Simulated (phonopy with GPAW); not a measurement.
# Atomic motion in the optical modes of VSe₂

VSe₂ in the trigonal space group P3̄m1. The arrows show how the atoms move in one of the vibrations at the zone centre; half a period later all arrows turn round. Modes computed with LDA in GPAW and phonopy by finite displacements in a 1 × 1 × 1 supercell (15 × 15 × 8 k-points for the unit cell).

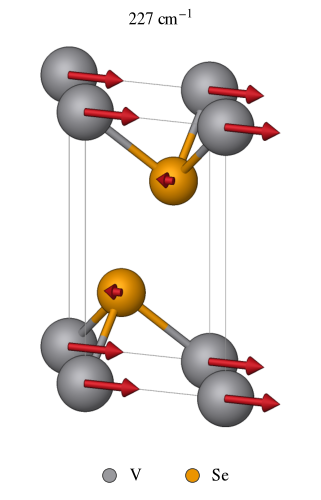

The mode at 227 cm⁻¹ is twofold, so the motion can also point elsewhere; in it V has 76 % of the kinetic energy.

The run is spin-polarised. Below a transition temperature real VSe₂ is distorted by a charge-density wave; this is the undistorted cell.

Measured cost: 19 min on 4 MPI ranks of Arm Neoverse V1, shared host (GPAW, forces on displaced supercells, LDA, spin-polarised, VSe2, 3 atoms, k-mesh 15×15×8, supercell 1×1×1).
